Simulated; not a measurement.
# H_i (6-fold void) (−1) in a 80-atom cell of NaZnF3 (Pnma)

Aim: the structure, spin and electronic states of H_i (6-fold void) in NaZnF3 (Pnma) with charge −1. The model is a cell of 80 host atoms with 1 H put in.

Calculated with an electronic-structure code; plane-wave PAW DFT, PBEsol; relaxation and single points of a defect supercell at fixed charge in a uniform background.

## 1. The structure

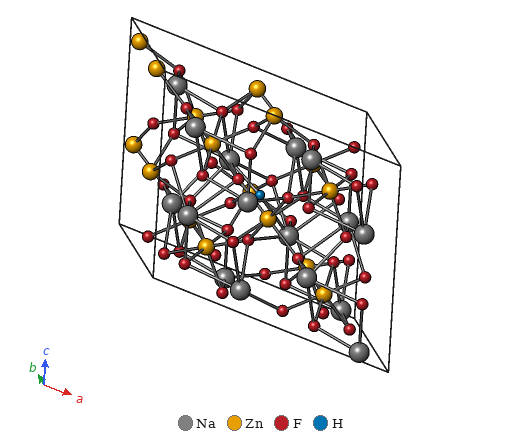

The cell as given, slightly off an axis (sodium grey, zinc orange, fluorine red, hydrogen blue).

The cell holds 81 atoms: 16 Na, 16 Zn, 48 F and 1 H. Cell: a = 10.980 Å, b = 10.980 Å, c = 10.980 Å, α = 118.7°, β = 90.2°, γ = 121.1°. It derives from NaZnF3 (space group Pnma). Nearest the centre at fractional (0.241, 0.451, 0.559): H81 at 0.00 Å, F50 at 1.88 Å, F65 at 1.89 Å, F53 at 1.93 Å, F74 at 1.94 Å, Na14 at 1.96 Å, Zn21 at 2.03 Å, Na6 at 2.51 Å. The cell carries charge −1.

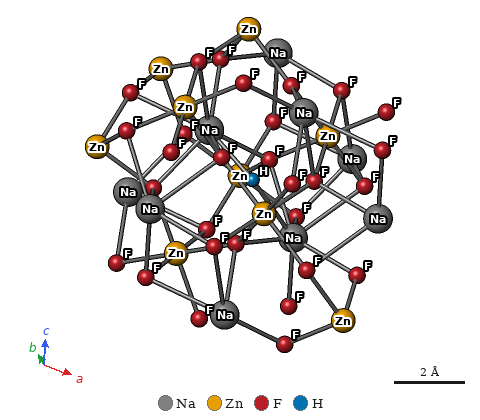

The atoms within 5 Å of the centre.

Screening for the image-charge correction: ε∞ = 2.34, ε0 = (8.15, 14.76, 7.91), computed on the host (DFPT, PBEsol).

The cell's shortest repeat is 10.8 Å.

## 2. Geometry, PBEsol

Each atom starts 0.08 Å or so off its site in a random direction. Forces are taken at the zone centre alone. The cell holds 1 electron more than the neutral one, with a uniform background that keeps it neutral on the whole.

Input file qm1.relax/input.yaml:

```yaml
crystal:
  lattice:
    - [-5.59544972, 7.75393959, 5.39792223]
    - [5.59544972, -7.75393959, 5.39792223]
    - [5.59544972, 7.75393959, -5.39792223]
  atoms:
    - { symbol: Na, position: [0.38315292, 0.47914882, 0.8459959] }
    - { symbol: Na, position: [0.38315292, 0.97914882, 0.3459959] }
    - { symbol: Na, position: [0.88315292, 0.47914882, 0.3459959] }
    - { symbol: Na, position: [0.88315292, 0.97914882, 0.8459959] }
    - { symbol: Na, position: [0.38315292, 0.03715702, 0.9040041] }
    - { symbol: Na, position: [0.38315292, 0.53715702, 0.4040041] }
    - { symbol: Na, position: [0.88315292, 0.03715702, 0.4040041] }
    - { symbol: Na, position: [0.88315292, 0.53715702, 0.9040041] }
    - { symbol: Na, position: [0.11684708, 0.46284298, 0.0959959] }
    - { symbol: Na, position: [0.11684708, 0.96284298, 0.5959959] }
    - { symbol: Na, position: [0.61684708, 0.46284298, 0.5959959] }
    - { symbol: Na, position: [0.61684708, 0.96284298, 0.0959959] }
    - { symbol: Na, position: [0.11684708, 0.02085118, 0.1540041] }
    - { symbol: Na, position: [0.11684708, 0.52085118, 0.6540041] }
    - { symbol: Na, position: [0.61684708, 0.02085118, 0.6540041] }
    - { symbol: Na, position: [0.61684708, 0.52085118, 0.1540041] }
    - { symbol: Zn, position: [0.0, 0.25, 0.75] }
    - { symbol: Zn, position: [0.0, 0.75, 0.25] }
    - { symbol: Zn, position: [0.5, 0.25, 0.25] }
    - { symbol: Zn, position: [0.5, 0.75, 0.75] }
    - { symbol: Zn, position: [0.25, 0.25, 0.5] }
    - { symbol: Zn, position: [0.25, 0.75, 0.0] }
    - { symbol: Zn, position: [0.75, 0.25, 0.0] }
    - { symbol: Zn, position: [0.75, 0.75, 0.5] }
    - { symbol: Zn, position: [0.0, 0.25, 0.25] }
    - { symbol: Zn, position: [0.0, 0.75, 0.75] }
    - { symbol: Zn, position: [0.5, 0.25, 0.75] }
    - { symbol: Zn, position: [0.5, 0.75, 0.25] }
    - { symbol: Zn, position: [0.25, 0.25, 0.0] }
    - { symbol: Zn, position: [0.25, 0.75, 0.5] }
    - { symbol: Zn, position: [0.75, 0.25, 0.5] }
    - { symbol: Zn, position: [0.75, 0.75, 0.0] }
    - { symbol: F, position: [0.07070169, 0.49810265, 0.87186043] }
    - { symbol: F, position: [0.07070169, 0.99810265, 0.37186043] }
    - { symbol: F, position: [0.57070169, 0.49810265, 0.37186043] }
    - { symbol: F, position: [0.57070169, 0.99810265, 0.87186043] }
    - { symbol: F, position: [0.37624222, 0.19884127, 0.37813957] }
    - { symbol: F, position: [0.37624222, 0.69884127, 0.87813957] }
    - { symbol: F, position: [0.87624222, 0.19884127, 0.87813957] }
    - { symbol: F, position: [0.87624222, 0.69884127, 0.37813957] }
    - { symbol: F, position: [0.42929831, 0.30115873, 0.92740095] }
    - { symbol: F, position: [0.42929831, 0.80115873, 0.42740095] }
    - { symbol: F, position: [0.92929831, 0.30115873, 0.42740095] }
    - { symbol: F, position: [0.92929831, 0.80115873, 0.92740095] }
    - { symbol: F, position: [0.12375778, 0.00189735, 0.82259905] }
    - { symbol: F, position: [0.12375778, 0.50189735, 0.32259905] }
    - { symbol: F, position: [0.62375778, 0.00189735, 0.32259905] }
    - { symbol: F, position: [0.62375778, 0.50189735, 0.82259905] }
    - { symbol: F, position: [0.42929831, 0.00189735, 0.12813957] }
    - { symbol: F, position: [0.42929831, 0.50189735, 0.62813957] }
    - { symbol: F, position: [0.92929831, 0.00189735, 0.62813957] }
    - { symbol: F, position: [0.92929831, 0.50189735, 0.12813957] }
    - { symbol: F, position: [0.12375778, 0.30115873, 0.62186043] }
    - { symbol: F, position: [0.12375778, 0.80115873, 0.12186043] }
    - { symbol: F, position: [0.62375778, 0.30115873, 0.12186043] }
    - { symbol: F, position: [0.62375778, 0.80115873, 0.62186043] }
    - { symbol: F, position: [0.07070169, 0.19884127, 0.07259905] }
    - { symbol: F, position: [0.07070169, 0.69884127, 0.57259905] }
    - { symbol: F, position: [0.57070169, 0.19884127, 0.57259905] }
    - { symbol: F, position: [0.57070169, 0.69884127, 0.07259905] }
    - { symbol: F, position: [0.37624222, 0.49810265, 0.17740095] }
    - { symbol: F, position: [0.37624222, 0.99810265, 0.67740095] }
    - { symbol: F, position: [0.87624222, 0.49810265, 0.67740095] }
    - { symbol: F, position: [0.87624222, 0.99810265, 0.17740095] }
    - { symbol: F, position: [0.17799203, 0.28381462, 0.35582259] }
    - { symbol: F, position: [0.17799203, 0.78381462, 0.85582259] }
    - { symbol: F, position: [0.67799203, 0.28381462, 0.85582259] }
    - { symbol: F, position: [0.67799203, 0.78381462, 0.35582259] }
    - { symbol: F, position: [0.17799203, 0.32216944, 0.89417741] }
    - { symbol: F, position: [0.17799203, 0.82216944, 0.39417741] }
    - { symbol: F, position: [0.67799203, 0.32216944, 0.39417741] }
    - { symbol: F, position: [0.67799203, 0.82216944, 0.89417741] }
    - { symbol: F, position: [0.32200797, 0.17783056, 0.10582259] }
    - { symbol: F, position: [0.32200797, 0.67783056, 0.60582259] }
    - { symbol: F, position: [0.82200797, 0.17783056, 0.60582259] }
    - { symbol: F, position: [0.82200797, 0.67783056, 0.10582259] }
    - { symbol: F, position: [0.32200797, 0.21618538, 0.64417741] }
    - { symbol: F, position: [0.32200797, 0.71618538, 0.14417741] }
    - { symbol: F, position: [0.82200797, 0.21618538, 0.14417741] }
    - { symbol: F, position: [0.82200797, 0.71618538, 0.64417741] }
  supercell: [1, 1, 1]
  defects:
    - { interstitial: { symbol: H, position: [0.241095, 0.45083, 0.559345] } }
total_charge: -1
basis:
  ecutwfc: 420
  xc_grid: 2
hamiltonian:
  xc: pbesol
kpoints:
  mp_grid: { grid: [1, 1, 1] }
scf:
  occupations: { method: fixed }
  max_iter: 100
output:
  forces: true
  charged_corrections: { epsilon: 2.34, static_epsilon: [8.15, 14.76, 7.91] }
relax:
  f_tol: 0.02
  max_steps: 80
  random_displacement: { amplitude: 0.08, seed: 8254 }
checkpoint:
  write: "../qm1.relax.run"
  compress: false
  write_wavefunctions: true
  write_every: 100000
```

On the command line:

```sh
> dft run input.yaml --threads 4 --pin off --max-ram 6594MiB --backend cpu --events-out ev --progress --plain --runs-dir out
```

Numbers of over 12 decimals in the logs are rounded to 6 here.

The log of the run:

```text
[... repeated set-up lines and file paths are left out, and long positions are rounded to six places ...]
Engine: dft, aarch64-unknown-linux-gnu
Pseudopotentials: kind: paw
Pseudopotential: Na, paw, valence charge 9, recommended cutoff 420 eV (normal), Na.paw
Pseudopotential: Zn, paw, valence charge 12, recommended cutoff 420 eV (normal), Zn.paw
Pseudopotential: F, paw, valence charge 7, recommended cutoff 420 eV (normal), F.paw
Pseudopotential: H, paw, valence charge 1, recommended cutoff 420 eV (normal), H.paw
Functional definition: PBEsol
  exchange = pbesol_x
  correlation = pbesol_c
Crystal: 81 atoms, lattice volume = 936.794 Å³
Basis set: ecut = 420 eV, 18313 PW (Γ), exchange–correlation on 150×150×150 points (8 copies of the dense FFT grid, shifted against one another)
Bands: 418, of which v1, the nominal top of the filled ones, is band 337 counted from 1 (336 counted from 0)
Symmetry: 1 space group operations
k-points: 1
Non-local potential: Na, projectors of the file, l = 0: 3, l = 1: 2, l = 2: 1
Non-local potential: Zn, projectors of the file, l = 0: 2, l = 1: 2, l = 2: 3, l = 3: 1
Non-local potential: F, projectors of the file, l = 0: 2, l = 1: 2, l = 2: 1
Non-local potential: H, projectors of the file, l = 0: 2, l = 1: 1
PAW form: soft (Blöchl's): semilocal exchange-correlation on the pseudo side does not see the compensation charge
PAW frozen core: Na, regenerated for the run's functional, and the local potential with it (the file was generated under x = pbe(κ = 0.804, μ = 0.219515), c = pbe(β = 0.066725))
PAW frozen core: Zn, regenerated for the run's functional, and the local potential with it (the file was generated under x = pbe(κ = 0.804, μ = 0.219515), c = pbe(β = 0.066725))
PAW frozen core: F, regenerated for the run's functional, and the local potential with it (the file was generated under x = pbe(κ = 0.804, μ = 0.219515), c = pbe(β = 0.066725))
PAW one-centre angular grid: Na, 110 points (default); XC on 64 Gauss nodes
PAW one-centre angular grid: Zn, 590 points (default); XC on 64 Gauss nodes
PAW one-centre angular grid: F, 110 points (default); XC on 64 Gauss nodes
PAW one-centre angular grid: H, 110 points (default); XC on 64 Gauss nodes
Initial density: superposition of atomic densities (neutral atoms scaled as one to the charged cell's electrons: chi_scale 0, normalization atom), corrected by the library's trained network
Initial wavefunctions: pseudopotential atomic-orbital guess
Functional: x = pbesol(κ = 0.804, μ = 0.123457), c = pbesol(β = 0.046)
SCF iter   1: F=—  HF=-114600.082723 eV  |F-HF|=—  |Δ(HF+E_count)|=         —  Δρ=2.35e-2  dr2=4.98e0  ethr=1.77e-3  ⟨swp⟩=5.0  Hψ=1395  notcnv=0  defer=77
preconditioner: auto → Resta (q_TF=auto, 2.583 Å⁻¹)  ε∞=3.7  [insulator: Δε(μ)=1.160 eV  Ē_g=18.567 eV  n_scr=278 (ndim 8)  ℏωp=30.7 eV  f_vac=0.105  ε∞_Penn≈3.7]
SCF iter   2: F=—  HF=-114599.112222 eV  |F-HF|=—  |Δ(HF+E_count)|=   9.71e-1  Δρ=1.01e-2  dr2=1.27e0  ethr=7.38e-4  ⟨swp⟩=4.0  Hψ=781  notcnv=0  defer=73
SCF iter   3: F=—  HF=-114598.982066 eV  |F-HF|=—  |Δ(HF+E_count)|=   1.30e-1  Δρ=3.24e-3  dr2=1.80e-1  ethr=1.89e-4  ⟨swp⟩=2.0  Hψ=453  notcnv=0  defer=79
SCF iter   4: F=—  HF=-114598.964747 eV  |F-HF|=—  |Δ(HF+E_count)|=   1.73e-2  Δρ=1.59e-3  dr2=2.02e-2  ethr=2.67e-5  ⟨swp⟩=2.0  Hψ=348  notcnv=0  defer=79
SCF iter   5: F=—  HF=-114598.964686 eV  |F-HF|=—  |Δ(HF+E_count)|=   6.09e-5  Δρ=4.42e-4  dr2=1.88e-3  ethr=3.00e-6  ⟨swp⟩=2.0  Hψ=564  notcnv=0  defer=79
SCF iter   6: F=—  HF=-114598.966222 eV  |F-HF|=—  |Δ(HF+E_count)|=   1.54e-3  Δρ=1.70e-4  dr2=2.67e-4  ethr=2.78e-7  ⟨swp⟩=2.0  Hψ=737  notcnv=0  defer=78
SCF iter   7: F=—  HF=-114598.966335 eV  |F-HF|=—  |Δ(HF+E_count)|=   1.13e-4  Δρ=7.62e-5  dr2=4.77e-5  ethr=3.96e-8  ⟨swp⟩=2.0  Hψ=662  notcnv=0  defer=79
SCF iter   8: F=-114598.966343 eV  HF=-114598.966342 eV  |F-HF|=7.75e-7  |Δ(HF+E_count)|=   7.35e-6  Δρ=2.93e-5  dr2=7.28e-6  ethr=1.48e-9  ⟨swp⟩=4.0  Hψ=1320  notcnv=0
SCF 1 converged in 8 iterations: F = -114598.966343 eV  dr2 = 7.28e-6
  greatest PAW one-centre occupation: 0.999 electrons in one spin orbital (limit 2), on the Na atom at site 13 (counted from 0), in its partial waves of l = 0
relax step   1: F+E_penalty+E_count = -114598.96634307 eV  Δ(F+E_penalty+E_count) = +0.000e0 eV  max|allowed force component| = 1.540e0 eV/Å  Δτ_max = 0.0000 Å  (8 SCF iters, dr2 threshold 1.00e-5 eV, accepted)
[... the SCF cycles and remarks between the steps are left out from here to the last step ...]
relax step   2: F+E_penalty+E_count = -114600.19435033 eV  Δ(F+E_penalty+E_count) = -1.228e0 eV  max|allowed force component| = 1.241e0 eV/Å  Δτ_max = 0.1170 Å  (7 SCF iters, dr2 threshold 1.00e-4 eV, accepted)
relax step   3: F+E_penalty+E_count = -114601.43548958 eV  Δ(F+E_penalty+E_count) = -1.241e0 eV  max|allowed force component| = 7.675e-1 eV/Å  Δτ_max = 0.1965 Å  (8 SCF iters, dr2 threshold 9.62e-5 eV, accepted)
relax step   4: F+E_penalty+E_count = -114602.02152518 eV  Δ(F+E_penalty+E_count) = -5.860e-1 eV  max|allowed force component| = 5.723e-1 eV/Å  Δτ_max = 0.2000 Å  (7 SCF iters, dr2 threshold 1.00e-4 eV, accepted)
relax step   5: F+E_penalty+E_count = -114602.24165956 eV  Δ(F+E_penalty+E_count) = -2.201e-1 eV  max|allowed force component| = 3.358e-1 eV/Å  Δτ_max = 0.2000 Å  (7 SCF iters, dr2 threshold 1.00e-4 eV, accepted)
relax step   6: F+E_penalty+E_count = -114602.33995407 eV  Δ(F+E_penalty+E_count) = -9.829e-2 eV  max|allowed force component| = 2.035e-1 eV/Å  Δτ_max = 0.2000 Å  (7 SCF iters, dr2 threshold 3.88e-5 eV, accepted)
relax step   7: F+E_penalty+E_count = -114602.38842152 eV  Δ(F+E_penalty+E_count) = -4.847e-2 eV  max|allowed force component| = 1.020e-1 eV/Å  Δτ_max = 0.2000 Å  (7 SCF iters, dr2 threshold 1.43e-5 eV, accepted)
relax step   8: F+E_penalty+E_count = -114602.42086342 eV  Δ(F+E_penalty+E_count) = -3.244e-2 eV  max|allowed force component| = 1.105e-1 eV/Å  Δτ_max = 0.1952 Å  (8 SCF iters, dr2 threshold 2.62e-6 eV, accepted)
relax step   9: F+E_penalty+E_count = -114602.46122972 eV  Δ(F+E_penalty+E_count) = -4.037e-2 eV  max|allowed force component| = 2.189e-1 eV/Å  Δτ_max = 0.1945 Å  (8 SCF iters, dr2 threshold 3.07e-6 eV, accepted)
relax step  10: F+E_penalty+E_count = -114602.49482906 eV  Δ(F+E_penalty+E_count) = -3.360e-2 eV  max|allowed force component| = 1.976e-1 eV/Å  Δτ_max = 0.1925 Å  (7 SCF iters, dr2 threshold 4.79e-5 eV, accepted)
relax step  11: F+E_penalty+E_count = -114602.49345066 eV  Δ(F+E_penalty+E_count) = +1.378e-3 eV  max|allowed force component| = 2.537e-1 eV/Å  Δτ_max = 0.2000 Å  (8 SCF iters, dr2 threshold 3.18e-5 eV, rejected (line search))
relax step  12: F+E_penalty+E_count = -114602.52436726 eV  Δ(F+E_penalty+E_count) = -2.954e-2 eV  max|allowed force component| = 7.802e-2 eV/Å  Δτ_max = 0.0976 Å  (10 SCF iters, accepted)
relax step  13: F+E_penalty+E_count = -114602.52979106 eV  Δ(F+E_penalty+E_count) = -5.424e-3 eV  max|allowed force component| = 1.708e-2 eV/Å  Δτ_max = 0.0278 Å  (7 SCF iters, dr2 threshold 9.48e-7 eV, accepted)
iter 1 solved again at ethr=5.55e-11 eV; its pass at ethr=3.10e-3 eV (dr2=3.74e-7 eV) is discarded
SCF iter   1: F=—  HF=-114602.529783 eV  |F-HF|=—  |Δ(HF+E_count)|=         —  Δρ=5.86e-6  dr2=3.74e-7  ethr=5.55e-11  ⟨swp⟩=1.0  Hψ=1032  notcnv=0  defer=76
SCF iter   2: F=—  HF=-114602.529791 eV  |F-HF|=—  |Δ(HF+E_count)|=   8.46e-6  Δρ=3.30e-6  dr2=1.66e-7  ethr=5.54e-11  ⟨swp⟩=2.0  Hψ=669  notcnv=0  defer=76
SCF iter   3: F=-114602.529791 eV  HF=-114602.529791 eV  |F-HF|=2.37e-8  |Δ(HF+E_count)|=   9.53e-8  Δρ=2.47e-6  dr2=5.75e-8  ethr=1.48e-11  ⟨swp⟩=4.0  Hψ=1071  notcnv=0
SCF 14 converged in 3 iterations: F = -114602.529791 eV  dr2 = 5.75e-8
relax step  14: F+E_penalty+E_count = -114602.52979113 eV  Δ(F+E_penalty+E_count) = -7.253e-8 eV  max|allowed force component| = 1.708e-2 eV/Å  Δτ_max = 0.0000 Å  (3 SCF iters, accepted)
NSCF: frozen V_eff on 1 k-points
the band table was solved once a step of the walk had ended and its energy, with any forces and stress, was formed, with the checks that follow a solve (1594 applications of the Hamiltonian). They found nothing against the state; [...]
SCF converged after 3 iterations
Free energy (F): -114602.529791 eV
Harris-Foulkes:  -114602.529791 eV  (|F-HF|=2.37e-8)
Internal energy: -114602.529791 eV  (E = F + TS)
E sigma→0 (E₀):  -114602.529791 eV
Fermi energy:    4.458106 eV
--- Per-component energies (eV) ---
  E_band       = -4480.100708
  E_kinetic    = 13965.660823
  E_local      = -72586.347655  (includes V_loc(G=0)·N_el)
  E_nonlocal   = 15411.341857
  E_hartree    = 27796.063274
  E_xc         = -6555.148556
  E_vxc        = -6500.090677  (∫ρ·V_xc dr)
  E_paw        = -42149.687660  (= ΣΔE_a)
  E_vpaw       = -10362.889960  (= ΣTr[D̂ρ^β])
  E_aug_tail   = 0.090251  (compensation charges beyond the density's cutoff)
  E_ewald      = -50500.172150
  E_core_change = 15.670026  (= ΣΔE_core)
  E_smearing   = -0.000000  (= −TS)
  E_closure    = -0.000000  (closes the sum)
  E_deformation_potential = -12.637767  (in the stress; not in F)
  Σ components = -114602.529791   (vs F -114602.529791, Δ=0.00e0)
--- Forces (eV/Å), atoms counted from 1 ---
  atom   1  Na     0.00157466    -0.00151089     0.00316699
  atom   2  Na     0.00166029    -0.00084258     0.00165588
  [... 3 atoms left out ...]
  atom   6  Na     0.00148534     0.00314202    -0.00293031
  [... 7 atoms left out ...]
  atom  14  Na     0.00145286     0.00246235     0.00139746
  [... 5 atoms left out ...]
  atom  20  Zn    -0.00077774    -0.00418612     0.00017755
  atom  21  Zn     0.01563850     0.00517938     0.01540459
  [... 21 atoms left out ...]
  atom  43  F      0.00164572    -0.00037848    -0.00123957
  [... 6 atoms left out ...]
  atom  50  F      0.00004496     0.00640285    -0.00426117
  [... 2 atoms left out ...]
  atom  53  F     -0.00026431     0.00024235     0.00207608
  [... 11 atoms left out ...]
  atom  65  F     -0.00150539    -0.00808196    -0.00251063
  [... 8 atoms left out ...]
  atom  74  F     -0.00095451    -0.01166518    -0.00258425
  [... 6 atoms left out ...]
  atom  81  H     -0.01707715     0.00160052    -0.01116816
  max |Σ_I F_I| component: 1.24e-4 eV/Å
--- Charged-cell corrections in eV (Makov–Payne, q = -1.000 e, ε = [8.150, 14.760, 7.910]) ---
  F (periodic)     = -114602.529791  (uncorrected; the corrections below are reported, never added to it)
  E_corr1          = +0.216082  (monopole, q²α_M/2ε̄L, of the cell on which ε is isotropic)
  F Makov-Payne    = -114602.313709  (F + E_corr1; no measured alignment; for a localised charge, not one spread in a band: unchecked)
  no potential alignment in this run, which stands beside a crystal: run the host's input off dft write-host-input, and read the two finished runs by dft place-levels (neither reads a slab, a wire or a sheet, whose cell leaves a vacuum)
--- Band table (eV) ---
  k-point 0: bands = ["-44.8338", "-44.8065", "-44.7822", "-44.7801", [... 410 left out ...] "16.9599", "17.0751", "17.1210", "17.1851"]
--- Relaxed structure (14 steps of the walk, 13 accepted, 0 SCFs on fresh bases) ---
  F+E_penalty+E_count = -114602.52979113 eV   max|allowed force component| = 1.708e-2 eV/Å
  atoms:
    - { symbol: Na, position: [0.367134, 0.472832, 0.847929] }
    - { symbol: Na, position: [0.379228, 0.977286, 0.343508] }
    [... 3 atoms left out ...]
    - { symbol: Na, position: [0.370143, 0.529182, 0.396850] }
    [... 7 atoms left out ...]
    - { symbol: Na, position: [0.122790, 0.520748, 0.650845] }
    [... 5 atoms left out ...]
    - { symbol: Zn, position: [0.507683, 0.743905, 0.754839] }
    - { symbol: Zn, position: [0.259098, 0.272067, 0.502956] }
    [... 21 atoms left out ...]
    - { symbol: F, position: [0.926492, 0.296631, 0.427490] }
    [... 6 atoms left out ...]
    - { symbol: F, position: [0.554658, 0.599339, 0.772770] }
    [... 2 atoms left out ...]
    - { symbol: F, position: [0.109266, 0.291870, 0.621914] }
    [... 11 atoms left out ...]
    - { symbol: F, position: [0.162510, 0.266448, 0.331953] }
    [... 8 atoms left out ...]
    - { symbol: F, position: [0.327294, 0.688353, 0.609045] }
    [... 6 atoms left out ...]
    - { symbol: H, position: [0.367032, 0.477764, 0.583549] }
```

The job ended after 2.1 min (4 threads of Arm Neoverse V2, shared host; peak memory 1.5 GiB).

(Part 1 of 2 ends here.)

[Logs are printed without paths, hosts, clocks, repeated set-up lines and the standing remarks that a program may print on its own settings, such as how far it seeks lower states.]

[Hosts, paths, dates, database ids (printed as entryN), source tags and the programs' standing remarks are cut or masked in the printed files.]

[A defect's name tells the site on which it was built; relaxed atoms can leave that site.]

[For some hosts the program warned that the k-mesh of the response run may be too coarse for force constants and the static dielectric constant; such warnings are not shown here.]
